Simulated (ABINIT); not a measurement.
# A GW chain in ABINIT: RbBr (Fm-3m), part 2 of 2

How does a plane-wave GW calculation on RbBr (Fm-3m) run from the first input to the gap?

ABINIT 10.8.3; PBE and many-body steps on it, plane waves. Known limits of the many-body steps: not at the basis limit; screening head approximate.

So far. Step 2 (Ground state): The gap is direct, at Γ. Step 3 (Bands along the symmetry lines): The gap is 4.202 eV, as in the run before at this level.

The database entry behind the starting cell differs from later determinations by our own check (about 0.5 % short), so it need not match the best structure at ambient conditions.

## 4. Empty states on the mesh, 4×4×4 mesh, 460 bands

Level of this step: DFT, PBE with spin-orbit coupling, plane waves, norm-conserving pseudopotentials (ABINIT).

The sums over transitions need many empty states on a uniform mesh; this step solves for them.

File run.abi:

```
acell 3*1.0 Angstrom
rprim 
  0.000000000000 3.427000000000 3.427000000000
  3.427000000000 0.000000000000 3.427000000000
  3.427000000000 3.427000000000 -0.000000000000
ntypat 2
znucl 37 35
natom 2
typat 1 2
xred 
  0.000000000000 0.000000000000 0.000000000000
  0.500000000000 0.500000000000 0.500000000000
pp_dirpath "pseudos"
pseudos "Rb.upf, Br.upf"
ecut 19
nspinor 2
ngkpt 4 4 4
nshiftk 1
shiftk 0 0 0
kptopt 1
chksymbreak 0
irdden 1
istwfk *1
nband 460
prtvol 0
optdriver 6
gwr_task "HDIAGO"
paral_kgb 0
occopt 1
indata_prefix "in"
outdata_prefix "out"
tmpdata_prefix "tmp"
```

Run with:

```console
$ OMP_NUM_THREADS=1 mpirun -n 4 abinit run.abi > log
```

Numbers of over 12 decimals in the logs are rounded to 6 here.

What it wrote:

```text
[banner, memory and clock lines left out]
.Version 10.8.3 of ABINIT. v10.8.2 released Aug 2026.

 Symmetries : space group Fm -3 m (#225); Bravais cF (face-center cubic)
[... echo of the input left out ...]
== DATASET  1 ==================================================================
-   mpi_nproc: 4, omp_nthreads: 1 (-1 if OMP is not activated)

--- !DatasetInfo
iteration_state: {dtset: 1, }
dimensions: {natom: 2, nkpt: 8, mband: 460, nsppol: 1, nspinor: 2, nspden: 1, mpw: 2180, }
cutoff_energies: {ecut:  19.0, pawecutdg:  -1.0, }
electrons: {nelect:   1.60000000E+01, charge:   0.00000000E+00, occopt:   1.00000000E+00, tsmear:   1.00000000E-02, }

.Using double precision arithmetic; gwpc =  8

- Reading GS density from: in_DEN

--- Pseudopotential description ------------------------------------------------
- Rb Generated using ONCVPSP code by D. R. Hamann
- 37.00000   9.00000  180418                  znucl, zion, pspdat
12 -101130 2 -1 2308                          pspcod,pspxc,lmax,lloc,mmax
     nproj     2     4     3     0
     spin-orbit psp
        nprojso     4     4     0
  pspatm : epsatm=   34.46105612
         --- l  ekb(1:nproj) -->
             0   -0.468792    8.247800
             1    3.240685   -0.368723    0.000725   -0.000025
             2   -1.026272    0.984798    0.000151
  spin-orbit 1    0.151406   -0.071648    0.010355   -0.000768
  spin-orbit 2   -0.035381    0.013137    0.002870   -0.000993
 pspatm: atomic psp has been read  and splines computed

- Br Generated using ONCVPSP code by D. R. Hamann
- 35.00000   7.00000  180423                  znucl, zion, pspdat
12 -101130 2 -1 1110                          pspcod,pspxc,lmax,lloc,mmax
     nproj     2     3     3     0
     spin-orbit psp
        nprojso     4     4     0
  pspatm : epsatm=   11.65225461
         --- l  ekb(1:nproj) -->
             0    0.878030    8.455347
             1    5.296960    0.884184    0.010490
             2    2.601663    0.386433    0.000588
  spin-orbit 1    0.408712   -0.253934    0.061012   -0.000372
  spin-orbit 2    0.108928   -0.011508    0.005488   -0.000068
 pspatm: atomic psp has been read  and splines computed

   7.37812972E+02                                ecore*ucvol(ha*bohr**3)

 Total charge density [el/Bohr^3]
)     Maximum=    3.1524E-01  at reduced coord.    0.1111    0.8889    0.9722
)     Minimum=    6.4016E-04  at reduced coord.    0.2500    0.2500    0.2500
   Integrated=    1.6000E+01

 === KS gaps after direct diagonalization ===
 Direct band gap semiconductor
 Fundamental gap:     4.202 (eV)
   VBM:    -0.878 (eV) at k: [ 0.0000E+00,  0.0000E+00,  0.0000E+00]
   CBM:     3.324 (eV) at k: [ 0.0000E+00,  0.0000E+00,  0.0000E+00]
 Direct gap:         4.202 (eV) at k: [ 0.0000E+00,  0.0000E+00,  0.0000E+00]

== END DATASET(S) ==============================================================

 -outvars: echo values of variables after computation  --------
           etotal      0.0000000000E+00
            nband         460
             nkpt           8
          spgroup         225
 [... the other variables as echoed above ...]

 Calculation completed.
```

Wall time 2 min (4 MPI ranks of Arm Neoverse V1, shared host); peak memory 4.3 GiB; 8.2 min of CPU time.

This step gave:

```
gap                                                           : 4.202 eV
k of the valence top                                          : 0, 0, 0
k of the conduction bottom                                    : 0, 0, 0
least direct gap                                              : 4.202 eV
k points computed                                             : 8
lowest point of the top converged band, above the valence top : 106.4004 eV
```

On this mesh the gap is 4.202 eV.

## 5. Screening, 4×4×4 mesh, 452 bands, screening to 179.6 eV

The RPA dielectric matrix is built and inverted for each q.

This step: RPA screening on PBE with spin-orbit coupling, plane waves, norm-conserving pseudopotentials.

Changes to run.abi since step 4:

```diff
@@ -21,10 +21,11 @@
 chksymbreak 0
-irdden 1
 istwfk *1
-nband 460
-prtvol 0
-optdriver 6
-gwr_task "HDIAGO"
-paral_kgb 0
 occopt 1
+irdwfk 1
+optdriver 3
+nband 452
+ecuteps 6.6
+inclvkb 0
+awtr 1
+symchi 1
 indata_prefix "in"
```

What it wrote:

```text
.Version 10.8.3 of ABINIT. v10.8.2 released Aug 2026.

 Symmetries : space group Fm -3 m (#225); Bravais cF (face-center cubic)
[... echo of the input left out ...]
== DATASET  1 ==================================================================
-   mpi_nproc: 4, omp_nthreads: 1 (-1 if OMP is not activated)

--- !DatasetInfo
iteration_state: {dtset: 1, }
dimensions: {natom: 2, nkpt: 8, mband: 452, nsppol: 1, nspinor: 2, nspden: 1, mpw: 2180, }
cutoff_energies: {ecut:  19.0, pawecutdg:  -1.0, }
electrons: {nelect:   1.60000000E+01, charge:   0.00000000E+00, occopt:   1.00000000E+00, tsmear:   1.00000000E-02, }

 SCREENING: Calculation of the susceptibility and dielectric matrices

 Based on a program developped by R.W. Godby, V. Olevano, G. Onida, and L. Reining.
 Incorporated in ABINIT by V. Olevano, G.-M. Rignanese, and M. Torrent.
.Using double precision arithmetic ; gwpc =  8

[... cell and pseudopotentials left out ...]
--------------------------------------------------------------------------------

 ==== K-mesh for the wavefunctions ====
 Number of points in the irreducible wedge :     8
[... list of points left out ...]
 Together with 48 symmetry operations and time-reversal symmetry
 yields    64 points in the full Brillouin Zone.

 ==== Q-mesh for the screening function ====
 Number of points in the irreducible wedge :     8
[... list of points left out ...]
 Together with 48 symmetry operations and time-reversal symmetry
 yields    64 points in the full Brillouin Zone.

 setmesh: FFT mesh size selected  =    30x   30x   30
          total number of points  =        27000

 vcoul_init : cutoff-mode = AUXILIARY_FUNCTION
 q-points for optical limit:   1
     1)      0.000010    0.000020    0.000030

- screening: taking advantage of time-reversal symmetry
- Maximum band index for partially occupied states nbvw = 16
- Remaining bands to be divided among processors   nbcw = 436
- Number of bands treated by each node ~109

 Number of electrons calculated from density =   16.0000; Expected =   16.0000
 average of density, n =  0.029454
 r_s =    2.0087
 omega_plasma =   16.5551 [eV]

 calculating chi0 at frequencies [eV] :
  1    0.000000E+00    0.000000E+00
  2    0.000000E+00    1.655507E+01

--------------------------------------------------------------------------------
  q-point number  1        q = ( 0.000000, 0.000000, 0.000000) [r.l.u.]
--------------------------------------------------------------------------------
[... chi0 elements left out ...]
 For q-point:  0.000010 0.000020 0.000030
  dielectric constant =   2.3153
  dielectric constant without local fields =   2.7735

  Average fulfillment of the sum rule on Im[epsilon] for q-point    1 :     92.70  [%]
[... wings left out ...]
  q-point number  2        q = ( 0.250000, 0.000000, 0.000000) [r.l.u.]
--------------------------------------------------------------------------------
[... chi0 elements left out ...]
  Average fulfillment of the sum rule on Im[epsilon] for q-point    2 :     97.13  [%]

 [... 6 further q-points ...]
```

Run time: 8.3 min. Hardware: 4 MPI ranks; peak memory 4 GiB.

This step gave:

```yaml
eps_infinity_with_local_fields_on_this_mesh_along_the_program_s_q_direction: 2.315
the_same_without_local_fields: 2.773
plasma_frequency: 16.56 eV
plane_waves_in_the_screening_matrix: 459
```

Local fields lower ε∞ by 17 %.

## 6. Self-energy, 4×4×4 mesh, 452 bands, screening to 179.6 eV

The self-energy is evaluated for the states that the input lists, and the levels follow from it, in one-shot runs by the linearised quasiparticle equation.

This step: G0W0 on PBE with spin-orbit coupling, plane waves, norm-conserving pseudopotentials.

Changes to run.abi since step 5:

```diff
@@ -24,8 +24,15 @@
 irdwfk 1
-optdriver 3
+optdriver 4
 nband 452
+gwcalctyp 0
+ecutsigx 19
+symsigma 0
+nkptgw 1
+kptgw 
+  0.0000000000 0.0000000000 0.0000000000
+bdgw 
+  13 22
 ecuteps 6.6
-inclvkb 0
-awtr 1
-symchi 1
+irdscr 1
+ppmodel 1
 indata_prefix "in"
```

What it wrote:

```text
.Version 10.8.3 of ABINIT. v10.8.2 released Aug 2026.

 Symmetries : space group Fm -3 m (#225); Bravais cF (face-center cubic)
[... echo of the input left out ...]
== DATASET  1 ==================================================================
-   mpi_nproc: 4, omp_nthreads: 1 (-1 if OMP is not activated)

--- !DatasetInfo
iteration_state: {dtset: 1, }
dimensions: {natom: 2, nkpt: 8, mband: 452, nsppol: 1, nspinor: 2, nspden: 1, mpw: 2180, }
cutoff_energies: {ecut:  19.0, pawecutdg:  -1.0, }
electrons: {nelect:   1.60000000E+01, charge:   0.00000000E+00, occopt:   1.00000000E+00, tsmear:   1.00000000E-02, }

 SIGMA: Calculation of the GW corrections

 Based on a program developped by R.W. Godby, V. Olevano, G. Onida, and L. Reining.
 Incorporated in ABINIT by V. Olevano, G.-M. Rignanese, and M. Torrent.
.Using double precision arithmetic ; gwpc =  8

[... cell and pseudopotentials left out ...]
--------------------------------------------------------------------------------

 ==== K-mesh for the wavefunctions ====
 Number of points in the irreducible wedge :     8
[... list of points left out ...]
 Together with 48 symmetry operations and time-reversal symmetry
 yields    64 points in the full Brillouin Zone.

 ==== Q-mesh for screening function ====
 Number of points in the irreducible wedge :     8
[... list of points left out ...]
 Together with 48 symmetry operations and time-reversal symmetry
 yields    64 points in the full Brillouin Zone.

 vcoul_init : cutoff-mode = AUXILIARY_FUNCTION
 q-points for optical limit:   1
     1)      0.000010    0.000020    0.000030
 setmesh: FFT mesh size selected  =    36x   36x   36
          total number of points  =        46656

 Number of electrons calculated from density =   16.0000; Expected =   16.0000
 average of density, n =  0.029454
 r_s =    2.0087
 omega_plasma =   16.5551 [eV]

 === KS Band Gaps ===
  >>>> For spin  1
   Minimum direct gap =   4.2023 [eV], located at k-point      :   0.0000  0.0000  0.0000
   Fundamental gap    =   4.2023 [eV], Top of valence bands at :   0.0000  0.0000  0.0000
                                       Bottom of conduction at :   0.0000  0.0000  0.0000
 SIGMA fundamental parameters:
 PLASMON POLE MODEL  1
 number of plane-waves for SigmaX                 2109
 number of plane-waves for SigmaC and W            459
 number of plane-waves for wavefunctions          2109
 number of bands                                   452
 number of independent spin polarizations            1
 number of spinorial components                      2
 number of k-points in IBZ                           8
 number of q-points in IBZ                           8
 number of symmetry operations                      48
 number of k-points in BZ                           64
 number of q-points in BZ                           64
 number of frequencies for dSigma/dE                 9
 frequency step for dSigma/dE [eV]                0.25
 number of omega for Sigma on real axis              0
 max omega for Sigma on real axis  [eV]           0.00
 zcut for avoiding poles [eV]                     0.10

 EPSILON^-1 parameters (SCR file):
 dimension of the eps^-1 matrix on file            459
 dimension of the eps^-1 matrix used               459
 number of plane-waves for wavefunctions          2109
 number of bands                                   452
 number of q-points in IBZ                           8
 number of frequencies                               2
 number of real frequencies                          1
 number of imag frequencies                          1

 matrix elements of self-energy operator (all in [eV])

 Perturbative Calculation

--- !SelfEnergy_ee
iteration_state: {dtset: 1, }
kpoint     : [   0.000,    0.000,    0.000, ]
spin       : 1
KS_gap     :    4.202
QP_gap     :    6.655
Delta_QP_KS:    2.453
data: !SigmaeeData |
     Band     E0 <VxcDFT>   SigX SigC(E0)      Z dSigC/dE  Sig(E)    E-E0       E
       13  -0.878 -12.619 -16.402   1.477   0.813  -0.229 -14.495  -1.877  -2.755
       14  -0.878 -12.619 -16.402   1.477   0.813  -0.229 -14.495  -1.877  -2.755
       15  -0.878 -12.619 -16.397   1.476   0.813  -0.229 -14.492  -1.873  -2.751
       16  -0.878 -12.619 -16.397   1.476   0.813  -0.229 -14.492  -1.873  -2.751
       17   3.324  -6.377  -2.897  -2.811   0.867  -0.153  -5.798   0.580   3.904
       18   3.324  -6.377  -2.897  -2.811   0.867  -0.153  -5.798   0.580   3.904
       19   6.238  -7.388  -3.246  -2.929   0.862  -0.160  -6.341   1.046   7.284
       20   6.238  -7.388  -3.246  -2.929   0.862  -0.160  -6.341   1.046   7.284
       21   6.238  -7.388  -3.247  -2.928   0.862  -0.160  -6.342   1.046   7.284
       22   6.238  -7.388  -3.247  -2.928   0.862  -0.160  -6.342   1.046   7.284

== END DATASET(S) ==============================================================
================================================================================

 -outvars: echo values of variables after computation  --------
           etotal      0.0000000000E+00
            nband         452
             nkpt           8
          spgroup         225
 [... the other variables as echoed above ...]

 Calculation completed.
```

Wall time 24 min (4 MPI ranks); peak memory 4 GiB; 1.6 h of CPU time.

Numbers from this step:

```
G0W0 gap on the points computed              : 6.655 eV
starting gap on the mesh                     : 4.202 eV
k of the valence top                         : 0, 0, 0
k of the conduction bottom                   : 0, 0, 0
Z at the valence top                         : 0.813
Z at the conduction bottom                   : 0.867
least direct G0W0 gap on the computed points : 6.655 eV
```

The gap on the mesh goes from 4.20 eV to 6.65 eV, a correction of +2.45 eV.

Limits: finite bands, cutoff and mesh; screening head approximate. v1 is the top filled band, c1 the lowest empty one. Levels before and after the correction, in eV, zero at the valence-band top of each column:

|  | conduction bottom | valence top |
| --- | --- | --- |
| Kohn-Sham | 4.20 | 0.00 |
| G0W0 | 6.66 | 0.00 |

|  | level | energy (eV) |
| --- | --- | --- |
| Kohn-Sham | Γ v4-v3 | 0.000 |
| Kohn-Sham | Γ v2-v1 | 0.000 |
| Kohn-Sham | Γ c1-c2 | 4.202 |
| Kohn-Sham | Γ c3-c6 | 7.116 |
| G0W0 | Γ v4-v3 | -0.004 |
| G0W0 | Γ v2-v1 | 0.000 |
| G0W0 | Γ c1-c2 | 6.655 |
| G0W0 | Γ c3-c6 | 10.035 |

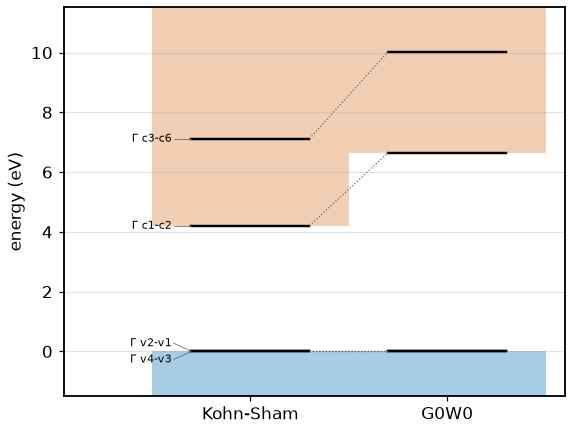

Levels before and after the correction. Shaded: valence and conduction bands.

## 7. Where the time went

Times are wall times on 4 MPI ranks of Arm Neoverse V1, shared host, good to a factor of about two.

| step | time | share | memory (GiB) |
| --- | --- | --- | --- |
| ground state | 12 s | 1 % | 0.28 |
| bands along the symmetry lines | 26 s | 1 % | 0.3 |
| empty states on the mesh | 2 min | 6 % | 4.3 |
| screening | 8.3 min | 24 % | 4.0 |
| self-energy | 24 min | 69 % | 4.0 |

## 8. What came out

* PBE gap: 4.20 eV, direct
* G0W0 gap on the mesh: 6.65 eV
* GW settings: 4×4×4 mesh, 452 bands, screening to 179.6 eV, Godby-Needs plasmon pole
* known limits: not at the basis limit; screening head approximate

What this shows: G0W0 moves the gap on the mesh from 4.20 eV to 6.65 eV (+2.45 eV), with Z of 0.81 and 0.87 at the edges. Local fields lower the RPA ε∞ on this mesh from 2.77 to 2.32. Only 1 of the mesh's irreducible points was corrected, so a valley elsewhere could overtake. The dearest step here is «self-energy». Bands and cutoff are finite, so the gap is not at the basis limit. The miss can reach some tenths of an eV and take either sign; the mesh is an error of its own. In the G0W0 run levels were corrected at 1 k point alone, so a gap called «on the mesh» is the least over those, and an edge elsewhere would be missed. The long-wavelength limit of the screening leaves out the non-local commutator, which shifts ε∞.

[Paths, hosts, dates, memory and timing lines, banners, echoed tables and standing remarks are left out of the program output.]

[Logs are printed without paths, hosts, clocks, repeated set-up lines and the standing remarks that a program may print on its own settings, such as how far it seeks lower states.]

[Runs of the session that timed out or met a known fault of the program may be left out.]

[Hosts, paths, dates, database ids (printed as entryN), source tags and the programs' standing remarks are cut or masked in the printed files.]

[G0W0 gaps are taken among the corrected bands and points alone; a level outside them can change the order at an edge.]

[Where the unnamed code stands beside ABINIT at settings called matched, ABINIT's density can come from a denser mesh and the files from another edition; pairs whose starting gaps differed by over 0.03 eV were left out, so agreement reads better than it is.]
